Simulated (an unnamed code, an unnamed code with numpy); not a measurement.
# NaH: band edges, effective masses and transport, part 2 of 2

Aim: where do the bands of NaH have their extrema, how heavy are electrons and holes, and what Seebeck coefficient follows?

unnamed code; DFT PBEsol, scalar-relativistic, plane waves, norm-conserving pseudopotentials.

So far, gap on the ground-state mesh (eV): step 2 (a first look on a coarse mesh) 3.57; step 3 (relaxation) 3.61; step 4 (tighter thresholds) 3.61. The relaxed cell has a = 4.793 Å (conventional setting).

### 7. Locating the extrema

Input file input.yaml:

```yaml
crystal:
  lattice:
    - [0.0, 2.3964664986, 2.3964664986]
    - [2.3964664986, 0.0, 2.3964664986]
    - [2.3964664986, 2.3964664986, 0.0]
  atoms:
    - { symbol: Na, position: [0.0, 0.0, 0.0] }
    - { symbol: H, position: [0.5, 0.5, 0.5] }
kpoints:
  mp_grid: { grid: [8, 8, 8] }
hamiltonian:
  xc: pbesol
  pseudopotentials: { kind: nc }
scf:
  occupations: { method: gaussian, width: 0.01 }
  n_extra_bands: 8
output:
  eigenvalues: true
  eigenstates:
    kpoints:
      - [0.251116521, -0.5, -0.248883479]
      - [0.251116521, -0.491981246, -0.240864725]
      - [0.259135275, -0.5, -0.240864725]
      - [0.259135275, -0.491981246, -0.248883479]
      - [0.256786636, -0.494329885, -0.237543249]
      - [0.245446406, -0.494329885, -0.248883479]
      - [0.256786636, -0.48865977, -0.243213364]
      - [0.245446406, -0.5, -0.243213364]
      - [0.262456751, -0.494329885, -0.243213364]
      - [0.251116521, -0.505670115, -0.243213364]
      - [0.251116521, -0.508018754, -0.256902233]
      - [0.243097767, -0.5, -0.256902233]
      - [0.243097767, -0.508018754, -0.248883479]
      - [0.245446406, -0.505670115, -0.260223709]
      - [0.256786636, -0.505670115, -0.248883479]
      - [0.245446406, -0.51134023, -0.254553594]
      - [0.256786636, -0.5, -0.254553594]
      - [0.239776291, -0.505670115, -0.254553594]
      - [0.251116521, -0.494329885, -0.254553594]
checkpoint:
  read: start.run
  write: ck
  compress: false
  write_wavefunctions: false
  write_every: 100000
```

Run with:

```sh
dft run input.yaml --threads 4 --pin off --max-ram 9216MiB --backend cpu --events-out ev --progress --plain --runs-dir out
```

Numbers of over 12 decimals in the logs are rounded to 6 here.

The log of the run:

```text
[...]
Crystal: 2 atoms, lattice volume = 27.526 Å³
Basis set: ecut = 1197.300995 eV, 2637 PW (Γ)
Bands: 13, of which v1, the nominal top of the filled ones, is band 5 counted from 1 (4 counted from 0)
Symmetry: 48 space group operations
[...]
k-points: 29 of 512
[...]
--- Band table (eV; the first three rows and the last of 29) ---
  k-point 0: bands = [... 1 lower, -21.1272, -21.1272, -21.1272, -2.8956, 11.5236, 16.5122, 16.5122, 16.5122, ... 4 higher]
  k-point 1: bands = [... 1 lower, -21.1427, -21.1290, -21.1290, -2.6198, 10.5766, 13.8660, 15.7187, 15.7187, ... 4 higher]
  k-point 2: bands = [... 1 lower, -21.1797, -21.1334, -21.1334, -1.8343, 8.1195, 12.4269, 14.9253, 14.9253, ... 4 higher]
  k-point 28: bands = [... 1 lower, -21.1911, -21.1911, -21.1646, 0.8904, 6.7584, 6.7584, 9.2707, 17.4399, ... 4 higher]
[key lines of the parts left out:]
SCF converged after 2 iterations
Free energy (F): -1257.753285 eV
Fermi energy:    2.694548 eV
```

Wall time 4 s (4 threads of AMD EPYC (Zen 3), shared host); peak memory 0.32 GiB; 6.6 s of CPU time.

### 8. Effective masses

The curvature is taken from levels at small steps around each extremum, in 13 directions and at two step lengths.

input.yaml, the sections that differ from step 7:

```yaml
output:
  eigenvalues: true
  eigenstates:
    kpoints:
      - [0.0, 0.0, -0.5]
      - [0.0, 0.003051276, -0.496948724]
      - [0.003051276, 0.0, -0.496948724]
      - [0.003051276, 0.003051276, -0.5]
      - [0.002157578, 0.002157578, -0.495684844]
      - [-0.002157578, 0.002157578, -0.5]
      - [0.002157578, 0.004315156, -0.497842422]
      - [-0.002157578, 0.0, -0.497842422]
      [... 151 more points cut here ...]
# crystal, kpoints, hamiltonian, scf, checkpoint: as in step 7
```

The log of the run:

```text
[...]
Crystal: 2 atoms, lattice volume = 27.526 Å³
Basis set: ecut = 1197.300995 eV, 2637 PW (Γ)
Bands: 13, of which v1, the nominal top of the filled ones, is band 5 counted from 1 (4 counted from 0)
Symmetry: 48 space group operations
[...]
k-points: 29 of 512
[...]
SCF iter   2: F=-1257.753285 eV  HF=-1257.753285 eV  |F-HF|=1.23e-11  |Δ(HF+E_count)|=   3.42e-8  Δρ=1.69e-6  dr2=3.73e-11  ethr=3.03e-12  ⟨swp⟩=3.7  Hψ=1052  notcnv=0
SCF 1 converged in 2 iterations: F = -1257.753285 eV  dr2 = 3.73e-11
[...]
SCF converged after 2 iterations
Free energy (F): -1257.753285 eV
[...]
Internal energy: -1257.753285 eV  (E = F + TS)
E sigma→0 (E₀):  -1257.753285 eV
Fermi energy:    2.694548 eV
[...]
--- Band table (eV; the first three rows and the last of 29) ---
  k-point 0: bands = [... 1 lower, -21.1272, -21.1272, -21.1272, -2.8956, 11.5236, 16.5122, 16.5122, 16.5122, ... 4 higher]
  k-point 1: bands = [... 1 lower, -21.1427, -21.1290, -21.1290, -2.6198, 10.5766, 13.8660, 15.7187, 15.7187, ... 4 higher]
  k-point 2: bands = [... 1 lower, -21.1797, -21.1334, -21.1334, -1.8343, 8.1195, 12.4269, 14.9253, 14.9253, ... 4 higher]
  k-point 28: bands = [... 1 lower, -21.1911, -21.1911, -21.1646, 0.8904, 6.7584, 6.7584, 9.2707, 17.4399, ... 4 higher]
```

The job ended after 7.5 s (4 threads; peak memory 0.39 GiB; 18 s of CPU time).

Numbers from this step:

* gap: 3.608 eV
* least direct gap at the extrema: 4.522 eV

Principal masses from central differences at 0.008 and 0.03 1/Å; none where several bands meet, where no mass tensor could be fitted or where the gap at the point is too small for a parabola. Band extrema:

| band | point | k1 | k2 | k3 | valleys in the zone | degeneracy | E - E_VBM (eV) | direct gap there (eV) | m1 (m_e) | m2 (m_e) | m3 (m_e) | DOS mass of one valley (m_e) | conductivity mass (m_e) | non-parabolicity (1/eV) |
| --- | --- | --- | --- | --- | --- | --- | --- | --- | --- | --- | --- | --- | --- | --- |
| conduction | L | 0 | 0 | -0.5 | 4 | 1 | 3.608 | 4.522 | 0.222 | 0.999 | 0.999 | 0.605 | 0.462 | - |
| conduction | X | 0 | -0.5 | -0.5 | 3 | 1 | 4.455 | 4.641 | 0.327 | 1.17 | 1.17 | 0.765 | 0.629 | - |
| valence | W | 0.25 | -0.5 | -0.25 | 6 | 1 | 0 | 5.868 | 1.07 | 1.07 | 3.39 | 1.58 | 1.39 | - |

Cartesian directions of the cell. Directional masses, by row:

| band | point | branch from the edge | offset from the edge (eV) | m along 100 (m_e) | m along 010 (m_e) | m along 001 (m_e) | m along 110 (m_e) | m along 101 (m_e) | m along 011 (m_e) | m along 111 (m_e) |
| --- | --- | --- | --- | --- | --- | --- | --- | --- | --- | --- |
| conduction | L | 1 | 0 | 0.462 | 0.462 | 0.462 | 0.3 | 0.999 | 0.999 | 0.72 |
| conduction | X | 1 | 0 | 0.327 | 1.17 | 1.17 | 0.511 | 0.511 | 1.17 | 0.63 |
| valence | W | 1 | 0 | 1.07 | 3.39 | 1.07 | 1.63 | 1.08 | 1.63 | 1.39 |

The band alignment (eV, zero at the valence-band maximum):

|  | energy (eV) |
| --- | --- |
| conduction L | 3.61 |
| conduction X | 4.46 |
| valence W | 0.00 |

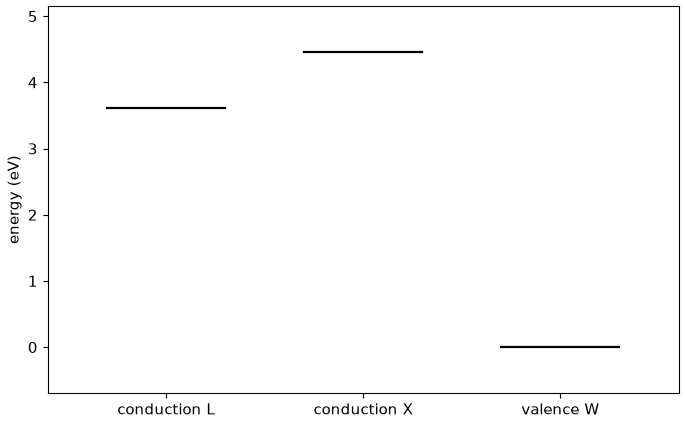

Band alignment.

The refined gap is 3.608 eV, within a few meV of the value on the ground-state mesh.

### 9. Transport from the interpolated bands

Boltzmann transport with one relaxation time: doping only moves the chemical potential, and τ drops out of the Seebeck and Hall coefficients.

This step: DFT PBEsol, scalar-relativistic, plane waves, norm-conserving pseudopotentials (unnamed code with numpy post-processing).

Numbers from this step:

```yaml
hole_density_of_states_mass_at_300_k: 5.84 m_e, all valleys
electron_density_of_states_mass_at_300_k: 1.51 m_e, all valleys; rough where light
gap_used: 3.608 eV
```

Rigid bands, constant relaxation time; rows that the mesh does not resolve are left out; x, y and z agree. Transport, by row, the first 40 of 48 rows:

| T (K) | doping (cm^-3, + holes) | mu - E_VBM (eV) | S x (uV/K) | sigma/tau x (1/(Ω m s)) | kappa_e/tau x (W/(m K s)) | S² sigma/tau x (W/(m K² s)) | R_H, B along z (cm³/C) | Lorenz number (1e-8 V²/K²) | conductivity mass (m_e) | minority/majority carriers | mean S with tau ~ 1/DOS (uV/K) |
| --- | --- | --- | --- | --- | --- | --- | --- | --- | --- | --- | --- |
| 300 | -1.00e21 | 3.839 | -45.8 | 5.78e19 | 4.06e14 | 1.21e11 | -0.00453 | 2.34 | 0.487 | 1.10e-65 | -29.8 |
| 300 | -3.00e20 | 3.708 | -97.4 | 1.76e19 | 1.14e14 | 1.67e11 | -0.0149 | 2.16 | 0.48 | 5.90e-63 | -69.6 |
| 300 | -1.00e20 | 3.647 | -167.5 | 5.90e18 | 3.56e13 | 1.66e11 | -0.045 | 2.01 | 0.477 | 2.00e-61 | -129.1 |
| 300 | -3.00e19 | 3.603 | -260.4 | 1.78e18 | 1.02e13 | 1.20e11 | -0.151 | 1.92 | 0.476 | 3.60e-60 | -216 |
| 300 | -1.00e19 | 3.57 | -351.7 | 5.93e17 | 3.36e12 | 7.33e10 | -0.453 | 1.89 | 0.475 | 3.70e-59 | -305 |
| 300 | -3.00e18 | 3.538 | -454.3 | 1.78e17 | 1.00e12 | 3.67e10 | -1.51 | 1.88 | 0.475 | 4.30e-58 | -406.7 |
| 300 | -1.00e18 | 3.509 | -548.6 | 5.93e16 | 3.34e11 | 1.79e10 | -4.53 | 1.88 | 0.475 | 4.00e-57 | -500.7 |
| 300 | -1.00e17 | 3.45 | -746.8 | 5.93e15 | 3.34e10 | 3.31e9 | -45.3 | 1.88 | 0.475 | 4.00e-55 | -698.9 |
| 300 | 1.00e17 | 0.2112 | 934.6 | 1.97e15 | 1.22e10 | 1.72e9 | 44 | 2.06 | 1.43 | 4.00e-55 | 867.3 |
| 300 | 1.00e18 | 0.1517 | 736.2 | 1.97e16 | 1.22e11 | 1.07e10 | 4.4 | 2.06 | 1.43 | 4.00e-57 | 668.9 |
| 300 | 3.00e18 | 0.1232 | 641.6 | 5.91e16 | 3.65e11 | 2.43e10 | 1.47 | 2.06 | 1.43 | 4.40e-58 | 574.3 |
| 300 | 1.00e19 | 0.092 | 538.1 | 1.97e17 | 1.22e12 | 5.70e10 | 0.439 | 2.06 | 1.43 | 4.00e-59 | 470.9 |
| 300 | 3.00e19 | 0.0631 | 444 | 5.90e17 | 3.65e12 | 1.16e11 | 0.146 | 2.06 | 1.43 | 4.30e-60 | 377.1 |
| 300 | 1.00e20 | 0.0304 | 342.5 | 1.97e18 | 1.22e13 | 2.31e11 | 0.0434 | 2.07 | 1.43 | 3.60e-61 | 276.4 |
| 300 | 3.00e20 | -0.0025 | 253.7 | 5.88e18 | 3.68e13 | 3.78e11 | 0.014 | 2.08 | 1.44 | 3.40e-62 | 190 |
| 300 | 1.00e21 | -0.0474 | 167 | 1.94e19 | 1.22e14 | 5.43e11 | 0.00381 | 2.09 | 1.45 | 1.80e-63 | 112.3 |
| 600 | -1.00e21 | 3.831 | -87.5 | 5.74e19 | 7.47e14 | 4.39e11 | -0.00454 | 2.17 | 0.491 | 7.60e-33 | -60.3 |
| 600 | -3.00e20 | 3.688 | -163.4 | 1.75e19 | 2.08e14 | 4.67e11 | -0.015 | 1.98 | 0.483 | 4.00e-31 | -126.7 |
| 600 | -1.00e20 | 3.606 | -248.1 | 5.86e18 | 6.66e13 | 3.60e11 | -0.045 | 1.89 | 0.481 | 5.90e-30 | -205.6 |
| 600 | -3.00e19 | 3.534 | -348 | 1.76e18 | 1.96e13 | 2.13e11 | -0.15 | 1.86 | 0.48 | 7.80e-29 | -302.8 |
| 600 | -1.00e19 | 3.475 | -441.5 | 5.87e17 | 6.51e12 | 1.14e11 | -0.45 | 1.85 | 0.48 | 7.40e-28 | -395.5 |
| 600 | -3.00e18 | 3.412 | -544.8 | 1.76e17 | 1.95e12 | 5.23e10 | -1.5 | 1.85 | 0.48 | 8.40e-27 | -498.6 |
| 600 | -1.00e18 | 3.355 | -639.4 | 5.87e16 | 6.50e11 | 2.40e10 | -4.5 | 1.84 | 0.48 | 7.60e-26 | -593 |
| 600 | -1.00e17 | 3.236 | -837.7 | 5.87e15 | 6.50e10 | 4.12e9 | -45.1 | 1.84 | 0.48 | 7.60e-24 | -791.4 |
| 600 | 1.00e17 | 0.4834 | 1028 | 1.91e15 | 1.88e10 | 2.02e9 | 32.3 | 1.64 | 1.47 | 7.60e-24 | 985.5 |
| 600 | 1.00e18 | 0.3643 | 829.5 | 1.91e16 | 1.88e11 | 1.31e10 | 3.23 | 1.64 | 1.47 | 7.60e-26 | 787 |
| 600 | 3.00e18 | 0.3075 | 734.9 | 5.73e16 | 5.65e11 | 3.10e10 | 1.08 | 1.64 | 1.47 | 8.50e-27 | 692.4 |
| 600 | 1.00e19 | 0.2451 | 631.2 | 1.91e17 | 1.88e12 | 7.61e10 | 0.323 | 1.64 | 1.47 | 7.60e-28 | 588.8 |
| 600 | 3.00e19 | 0.188 | 536.6 | 5.73e17 | 5.64e12 | 1.65e11 | 0.107 | 1.64 | 1.47 | 8.40e-29 | 494.6 |
| 600 | 1.00e20 | 0.1248 | 433.3 | 1.91e18 | 1.88e13 | 3.59e11 | 0.032 | 1.64 | 1.48 | 7.40e-30 | 392.2 |
| 600 | 3.00e20 | 0.0653 | 339.8 | 5.72e18 | 5.63e13 | 6.61e11 | 0.0104 | 1.64 | 1.48 | 7.80e-31 | 301.5 |
| 600 | 1.00e21 | -0.0063 | 239.7 | 1.90e19 | 1.87e14 | 1.09e12 | 0.00292 | 1.64 | 1.49 | 5.90e-32 | 210.6 |
| 900 | -1.00e21 | 3.816 | -122.3 | 5.68e19 | 1.05e15 | 8.49e11 | -0.00455 | 2.06 | 0.497 | 9.30e-22 | -88.2 |
| 900 | -3.00e20 | 3.653 | -208.7 | 1.73e19 | 2.97e14 | 7.54e11 | -0.0151 | 1.91 | 0.488 | 2.50e-20 | -167.9 |
| 900 | -1.00e20 | 3.547 | -297.7 | 5.80e18 | 9.66e13 | 5.14e11 | -0.0452 | 1.85 | 0.486 | 3.00e-19 | -253.7 |
| 900 | -3.00e19 | 3.447 | -399.4 | 1.74e18 | 2.87e13 | 2.78e11 | -0.151 | 1.83 | 0.486 | 3.60e-18 | -354 |
| 900 | -1.00e19 | 3.359 | -493.4 | 5.81e17 | 9.54e12 | 1.41e11 | -0.451 | 1.83 | 0.485 | 3.30e-17 | -447.6 |
| 900 | -3.00e18 | 3.265 | -597 | 1.74e17 | 2.86e12 | 6.21e10 | -1.5 | 1.82 | 0.485 | 3.70e-16 | -551 |
| 900 | -1.00e18 | 3.18 | -691.6 | 5.81e16 | 9.53e11 | 2.78e10 | -4.51 | 1.82 | 0.485 | 3.40e-15 | -645.6 |
| 900 | -1.00e17 | 3.001 | -890 | 5.81e15 | 9.53e10 | 4.60e9 | -45.1 | 1.82 | 0.485 | 3.40e-13 | -844 |

Mean of the diagonal. Table of Seebeck coefficient by p-type doping:

| p-type doping (cm^-3) | 300 K (μV/K) | 600 K (μV/K) | 900 K (μV/K) |
| --- | --- | --- | --- |
| 1.0e17 | 935 | 1028 | 1067 |
| 1.0e18 | 736 | 830 | 868 |
| 3.0e18 | 642 | 735 | 774 |
| 1.0e19 | 538 | 631 | 670 |
| 3.0e19 | 444 | 537 | 575 |
| 1.0e20 | 342 | 433 | 472 |
| 3.0e20 | 254 | 340 | 377 |
| 1.0e21 | 167 | 240 | 274 |

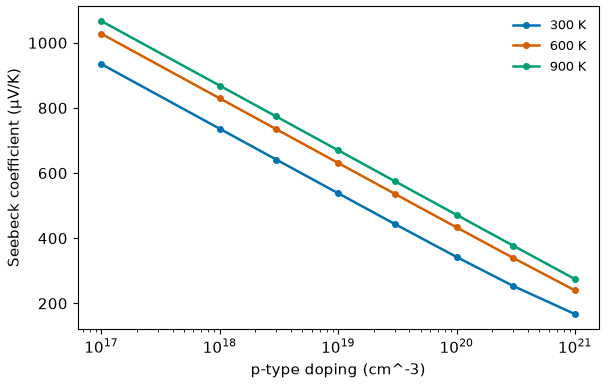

Seebeck coefficient, plotted against p-type doping.

The density of states has structure finer than the step of the table below, so its rows give means over 0.5 eV, whole bins alone (the curve runs from -1.5 to 5.1 eV). Peaks (eV: height): -0.14: 1.54, 5.02: 1.39.

Table of density of states by energy, zero at the valence-band maximum; means over each step:

| energy (eV) | density of states (states/eV/cell) |
| --- | --- |
| -1.0 | 0.840 |
| -0.5 | 1.08 |
| 0.0 | 0.556 |
| 0.5 | 0 |
| 1.0 | 0 |
| 1.5 | 0 |
| 2.0 | 0 |
| 2.5 | 0 |
| 3.0 | 0 |
| 3.5 | 0.0258 |
| 4.0 | 0.239 |
| 4.5 | 0.511 |

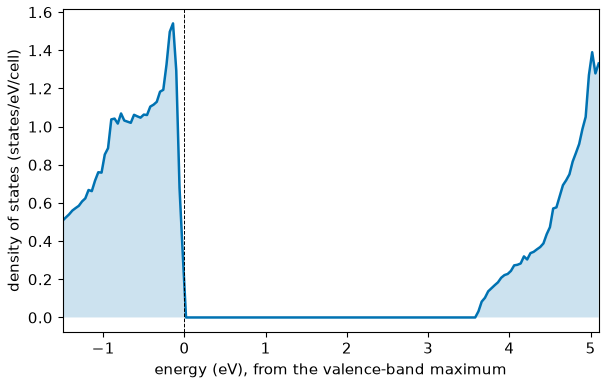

Density of states, plotted against energy.

Settings: bands on 18×18×18 points, 1247 star functions (5 a point), sums on 108×108×108; no shift of the gap.

The thermal density-of-states mass of electrons, 1.5 mₑ, agrees with 1.5 mₑ from the curvature and the valley count.

### 10. Summary of results

```yaml
gap: 3.608 eV, indirect
valence_band_maximum: W
conduction_band_minimum: L
electron_masses_m: 0.222, 0.999, 0.999
electron_valleys: 4
hole_masses_m: 1.07, 1.07, 3.39
hole_valleys: 6
seebeck_coefficient_at_300_k_n_type_1e19_cm_minus3_x_y_z: -352, -352, -352 µV/K
seebeck_coefficient_at_300_k_p_type_1e19_cm_minus3_x_y_z: 538, 538, 538 µV/K
```

NaH has an indirect gap of 3.61 eV at this level, from W to L, with conductivity masses of 0.46 mₑ (from the curvature) for electrons and 1.4 mₑ for holes. The conduction valley is strongly anisotropic: its heaviest mass is 4.5 times its lightest. At 1e20 cm⁻³ and 300 K the power factor over τ is larger for holes, by a factor of 1.4; equal relaxation times are assumed, which favours heavy bands. Between 1e17 and 1e18 cm⁻³ the Seebeck coefficient of holes falls by 198 µV/K, the (k/e) ln 10 = 198 µV/K a decade of a non-degenerate gas. Semilocal functionals usually give gaps that are too small, and light masses that are too light along with them.

[Launcher and loader lines and one remark on files are left out of these logs.]

[Logs are printed without paths, hosts, clocks, repeated set-up lines and the standing remarks that a program may print on its own settings, such as how far it seeks lower states.]

[Hosts, paths, dates, database ids (printed as entryN), source tags and the programs' standing remarks are cut or masked in the printed files.]
